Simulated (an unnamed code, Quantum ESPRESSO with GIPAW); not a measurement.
# BaAlF5: NMR parameters from first principles, part 2 of 2

Wanted: NMR shieldings and quadrupolar couplings for each site of BaAlF5.

Quantum ESPRESSO with GIPAW; PBEsol.

So far. Step 3 (GIPAW: job nmr): In this run the largest span is that of F(5) (site symmetry 1), with principal values 201.6, 228.5 and 303.6 ppm.

### Step 4. Electric field gradients

Level of this step: DFT, PBEsol, plane-wave PAW, default files, scalar-relativistic, field gradients (unnamed code).

27Al and 137Ba have a quadrupole moment, which couples to the field gradient and broadens the lines. The gradient is a property of the ground-state density and needs no response; it is taken from a second code that counts the whole PAW charge. C_Q = eQV_zz/h, with Q = 0.1466 barn for 27Al, 0.236 barn for 137Ba.

This step: DFT, PBEsol, plane-wave PAW, default files (PAW set soft_2), scalar-relativistic, field gradients (unnamed code), on the same atoms.

The input, input.yaml:

```yaml
crystal:
  lattice:
    - [4.9329, 0.0, 0.0]
    - [0.0, 5.6054, 0.0]
    - [0.0, 0.0, 13.7168]
  atoms:
    - { symbol: Ba, position: [0.2710878722, 0.1605096627, 0.6563492257] }
    - { symbol: Ba, position: [0.7710878722, 0.3394903373, 0.3436507743] }
    - { symbol: Ba, position: [0.2289121278, 0.8394903373, 0.1563492257] }
    - { symbol: Ba, position: [0.7289121278, 0.6605096627, 0.8436507743] }
    - { symbol: Al, position: [0.6871892032, 0.6524011578, 0.5855720511] }
    - { symbol: Al, position: [0.1871892032, 0.8475988422, 0.4144279489] }
    - { symbol: Al, position: [0.8128107968, 0.3475988422, 0.0855720511] }
    - { symbol: Al, position: [0.3128107968, 0.1524011578, 0.9144279489] }
    - { symbol: F, position: [0.4737460114, 0.8410822148, 0.502453733] }
    - { symbol: F, position: [0.9737460114, 0.6589177852, 0.497546267] }
    - { symbol: F, position: [0.0262539886, 0.1589177852, 0.002453733] }
    - { symbol: F, position: [0.5262539886, 0.3410822148, 0.997546267] }
    - { symbol: F, position: [0.4075743761, 0.6483417301, 0.671767538] }
    - { symbol: F, position: [0.9075743761, 0.8516582699, 0.328232462] }
    - { symbol: F, position: [0.0924256239, 0.3516582699, 0.171767538] }
    - { symbol: F, position: [0.5924256239, 0.1483417301, 0.828232462] }
    - { symbol: F, position: [0.8013708109, 0.9171143521, 0.6460947095] }
    - { symbol: F, position: [0.3013708109, 0.5828856479, 0.3539052905] }
    - { symbol: F, position: [0.6986291891, 0.0828856479, 0.1460947095] }
    - { symbol: F, position: [0.1986291891, 0.4171143521, 0.8539052905] }
    - { symbol: F, position: [0.3693089241, 0.0361491038, 0.3305822769] }
    - { symbol: F, position: [0.8693089241, 0.4638508962, 0.6694177231] }
    - { symbol: F, position: [0.1306910759, 0.9638508962, 0.8305822769] }
    - { symbol: F, position: [0.6306910759, 0.5361491038, 0.1694177231] }
    - { symbol: F, position: [0.0633397343, 0.1050259765, 0.4766979512] }
    - { symbol: F, position: [0.5633397343, 0.3949740235, 0.5233020488] }
    - { symbol: F, position: [0.4366602657, 0.8949740235, 0.9766979512] }
    - { symbol: F, position: [0.9366602657, 0.6050259765, 0.0233020488] }
kpoints:
  mp_grid: { grid: [4, 3, 2] }
scf:
  occupations: { method: fixed }
hamiltonian:
  xc: pbesol
  pseudopotentials: { kind: paw, frozen_core: stored }
output:
  forces: false
  stress: false
  efg: { quadrupole_moments_barn: { Ba: 0.236, Al: 0.1466 } }
  write_density: true
  write_potential: true
  elf: true
  volumetric_format: npy
```

Started as:

```bash
$ dft run input.yaml --threads 4 --pin off --max-ram 24576MiB --backend cpu --events-out ev --progress --plain --runs-dir out
```

What it wrote:

```text
[... set-up, SCF cycles and energies left out ...]
--- PAW observables at the nuclei: V_zz in 10²¹ V/m², potentials from the cell's mean, atoms counted from 1 ---
  atom   1  Ba V_zz =    -3.971727   η = 0.9939   by run symmetry: allowed   C_q = -22.6645 MHz
  atom   2  Ba V_zz =    -3.971727   η = 0.9939   by run symmetry: allowed   C_q = -22.6645 MHz
  atom   3  Ba V_zz =    -3.971727   η = 0.9939   by run symmetry: allowed   C_q = -22.6645 MHz
  atom   4  Ba V_zz =    -3.971727   η = 0.9939   by run symmetry: allowed   C_q = -22.6645 MHz
  atom   5  Al V_zz =    -1.549794   η = 0.1335   by run symmetry: allowed   C_q = -5.4937 MHz
  atom   6  Al V_zz =    -1.549794   η = 0.1335   by run symmetry: allowed   C_q = -5.4937 MHz
  atom   7  Al V_zz =    -1.549794   η = 0.1335   by run symmetry: allowed   C_q = -5.4937 MHz
  atom   8  Al V_zz =    -1.549794   η = 0.1335   by run symmetry: allowed   C_q = -5.4937 MHz
  atom   9  F  V_zz =   +10.365638   η = 0.1387   by run symmetry: allowed
  atom  10  F  V_zz =   +10.365638   η = 0.1387   by run symmetry: allowed
  atom  11  F  V_zz =   +10.365638   η = 0.1387   by run symmetry: allowed
  atom  12  F  V_zz =   +10.365638   η = 0.1387   by run symmetry: allowed
  atom  13  F  V_zz =    +4.608103   η = 0.4600   by run symmetry: allowed
  atom  14  F  V_zz =    +4.608103   η = 0.4600   by run symmetry: allowed
  atom  15  F  V_zz =    +4.608103   η = 0.4600   by run symmetry: allowed
  atom  16  F  V_zz =    +4.608103   η = 0.4600   by run symmetry: allowed
  atom  17  F  V_zz =    +6.186489   η = 0.2652   by run symmetry: allowed
  atom  18  F  V_zz =    +6.186489   η = 0.2652   by run symmetry: allowed
  atom  19  F  V_zz =    +6.186489   η = 0.2652   by run symmetry: allowed
  atom  20  F  V_zz =    +6.186489   η = 0.2652   by run symmetry: allowed
  atom  21  F  V_zz =    +6.177957   η = 0.4194   by run symmetry: allowed
  atom  22  F  V_zz =    +6.177957   η = 0.4194   by run symmetry: allowed
  atom  23  F  V_zz =    +6.177957   η = 0.4194   by run symmetry: allowed
  atom  24  F  V_zz =    +6.177957   η = 0.4194   by run symmetry: allowed
  atom  25  F  V_zz =    +6.029856   η = 0.7697   by run symmetry: allowed
  atom  26  F  V_zz =    +6.029856   η = 0.7697   by run symmetry: allowed
  atom  27  F  V_zz =    +6.029856   η = 0.7697   by run symmetry: allowed
  atom  28  F  V_zz =    +6.029856   η = 0.7697   by run symmetry: allowed
--- Band table (eV; the first three rows and the last of 12) ---
  k-point 0: bands = ["-19.9243", "-19.8680", "-19.7976", "-19.7458", "-18.1758", "-18.1437", "-17.6227", "-17.6212", "-17.1628", "-17.1115", "-17.0264", "-16.9588", "-16.7374", "-16.7186", "-16.6997", "-16.6943", "-16.5502", "-16.5421", "-16.5372", "-16.5073", "-16.4593", "-16.4383", "-16.4272", "-16.3989", "-5.2622", "-5.1712", "-5.1624", "-5.1391", "-5.0783", "-5.0620", "-5.0560", "-5.0407", "-4.9644", "-4.9586",  [...]
  k-point 1: bands = ["-19.9019", "-19.9019", "-19.7660", "-19.7660", "-18.1599", "-18.1599", "-17.6219", "-17.6219", "-17.1445", "-17.1445", "-16.9841", "-16.9841", "-16.7289", "-16.7289", "-16.6975", "-16.6975", "-16.5499", "-16.5499", "-16.5181", "-16.5181", "-16.4525", "-16.4525", "-16.4094", "-16.4094", "-5.2231", "-5.2231", "-5.1437", "-5.1437", "-5.0626", "-5.0626", "-5.0498", "-5.0498", "-4.9809", "-4.9809",  [...]
  k-point 2: bands = ["-19.8724", "-19.8269", "-19.8066", "-19.7655", "-18.1933", "-18.1738", "-17.6202", "-17.6192", "-17.1943", "-17.1684", "-17.0466", "-17.0179", "-16.7342", "-16.7252", "-16.6550", "-16.6507", "-16.5635", "-16.5503", "-16.5362", "-16.5236", "-16.4337", "-16.4259", "-16.4142", "-16.4019", "-5.2002", "-5.1504", "-5.1484", "-5.1175", "-5.0561", "-5.0392", "-4.9824", "-4.9716", "-4.9366", "-4.9275",  [...]
  k-point 11: bands = ["-19.7876", "-19.7876", "-19.7875", "-19.7875", "-17.9293", "-17.9293", "-17.9242", "-17.9242", "-17.0625", "-17.0625", "-17.0526", "-17.0526", "-16.7476", "-16.7476", "-16.7383", "-16.7383", "-16.5802", "-16.5802", "-16.5670", "-16.5670", "-16.4365", "-16.4365", "-16.4222", "-16.4222", "-5.1411", "-5.1411", "-5.1202", "-5.1202", "-5.0159", "-5.0159", "-5.0016", "-5.0016", "-4.9138", "-4.9138", [...]

[the lines on potentials at the nuclei are left out]
```

It took 25 s on 4 threads of Arm Neoverse V1, shared host; peak memory 1.3 GiB.

Among nuclei of half-integer spin the second-order effect is largest for 137Ba on Ba (spin 3/2, C_Q -22.66 MHz): at 9.4 T it moves the centre of gravity of the MAS line by -8514 ppm from δ_iso, and by a quarter of that at twice the field, by δ_Q = −(3/40)(C_Q/ν0)²(1 + η²/3)[I(I+1) − 3/4]/[I²(2I−1)²] × 10⁶ ppm with ν0 = 44.8 MHz. A line so broad is out of reach of MAS and is recorded static.

### Step 5. NMR parameters by site

A shielding is counted from the bare nucleus and a shift from a reference compound, with the opposite sign. A fitted line does better than one reference, as its slope takes up part of the functional's error.

Shifts follow from reference lines fitted to measured solids with this functional and these files. 19F: δ = (90.6 − σ) / 1.258, zero at CFCl3, fitted to 14 measured values, from BaF2, BaLiF3, CdF2, InF3, K3YF6, KF, LiF, MgF2 and NaF and others, with a scatter of 7.1 ppm r.m.s. (CaF2, LaF3 and ScF3 fall off this line, as semilocal functionals put their cations' empty d or f shells too low, and are left out), on σ without the shape term. Kinds of site that fitted badly were split off after the misses were seen, so the scatter is that of the points kept.

Covalently bonded atoms count as neighbours within 1.18 times the sum of their radii. Otherwise a cation's neighbours lie within 1.2 times its shortest bond (1.3 for large cations, each anion's radius taken off where they differ), and an anion's are the cations that count it.

```csv
site,atom no.,atoms in cell,surroundings,bonds (Å),δ_iso (ppm),C_Q (MHz),η_Q
Ba,1,4,BaF11,2.62 to 3.09,-,-22.7,0.99
Al,5,4,AlF6,1.78 to 1.88,-,-5.49,0.13
F(1),9,4,bound to Al2Ba,1.86 to 2.94,-162.6,-,-
F(2),13,4,bound to AlBa3,1.82 to 2.96,-129.0,-,-
F(3),17,4,bound to AlBa3,1.79 to 3.09,-140.2,-,-
F(4),21,4,bound to AlBa2,1.80 to 2.72,-118.5,-,-
F(5),25,4,bound to AlBa2,1.78 to 2.69,-122.5,-,-
```

By surroundings the F shifts are 4-coordinate: -140.2 to -129.0; 3-coordinate: -162.6 to -118.5 ppm.

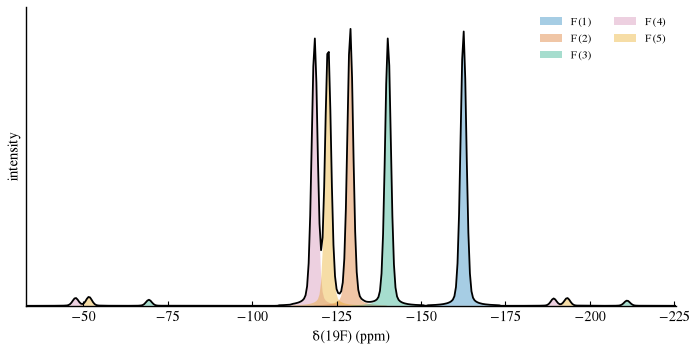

Simulated spectrum: 19F MAS at 40 kHz, 14.1 T (565.1 MHz), lines broadened by 2 ppm; rigid lattice, with dipolar and J couplings left out. Lines over 1.5 % of the strongest (ppm: area): -47.7: 0.03, -51.7: 0.03, -69.4: 0.02, -118.5: 0.95, -122.5: 0.95, -129.0: 1.00, -140.2: 0.97, -162.6: 0.99, -189.3: 0.03, -193.3: 0.03, -211.0: 0.02. Spinning sidebands lie 70.8 ppm apart.

At this broadening the 5 isotropic lines are resolved; in a real sample the residual dipolar coupling among these abundant spins may hide that.

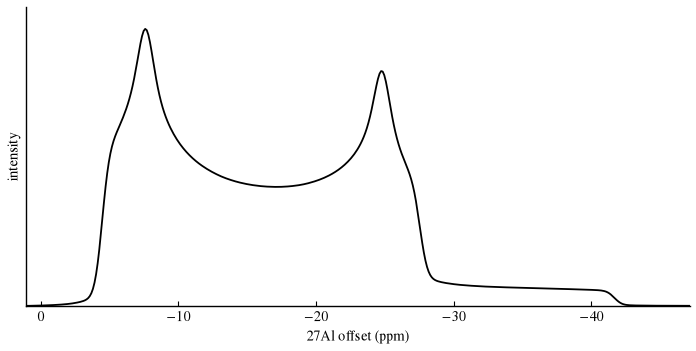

Simulated spectrum: 27Al fast MAS, 9.4 T (104.4 MHz), central transition to second order, lines broadened by 1 ppm; the axis counts ppm from the isotropic position of Al, as −Δσ; rigid lattice, with dipolar and J couplings and satellite transitions left out. Most prominent maxima (ppm: height): -7.6: 1.00, -24.7: 0.85.

### Step 6. What came out

| Quantity | Value |
| --- | --- |
| 19F shift | -118.5, -122.5, -129.0, -140.2, -162.6 ppm |
| 27Al shielding without shape term | 540.8 ppm |
| 27Al size of C_Q | 5.49 MHz |
| 137Ba shielding without shape term | 5363 ppm |
| 137Ba size of C_Q | 22.66 MHz |

**Reading.** 19F has 5 sites, in the ratio 1:1:1:1:1: F(4) (bound to AlBa2) at a shift of -118.5, F(5) (bound to AlBa2) at a shift of -122.5, F(2) (bound to AlBa3) at a shift of -129.0, F(3) (bound to AlBa3) at a shift of -140.2 and F(1) (bound to Al2Ba) at a shift of -162.6 ppm. The closest two lie 4.0 ppm apart, less than the scatter of the reference line; errors within one crystal cancel in part, but their order is not certain. No sound run at another cutoff or mesh is at hand, so convergence rests on the f-sum rule and on experience with these files. Spin-orbit coupling is missing, which matters for Ba; it can also move field gradients at such atoms, by some per cent and up to a factor of two. The scalar-relativistic files are used with non-relativistic response operators, which weighs most on the heavy atoms' own shieldings. This build of gipaw.x prints that it is not audited and that its numbers are no references by themselves. It also reports spline_ps as false although the input sets it; why was not traced. The field gradients use PAW files made for PBE. Without spin-orbit coupling, gradients at and beside the heavy atoms are unsure.

[Banner, clock, file and message-heading lines were taken out of the pw.x and gipaw.x logs.]

[Logs are printed without paths, hosts, clocks, repeated set-up lines and the standing remarks that a program may print on its own settings, such as how far it seeks lower states.]

[Hosts, paths, dates, database ids (printed as entryN), source tags and the programs' standing remarks are cut or masked in the printed files.]

[Where no reference line passes its bar on scatter, no shift is given, so a measured shift of this compound may stand uncompared.]

[This study's Quantum ESPRESSO runs used a patched development version (8.0dev).]
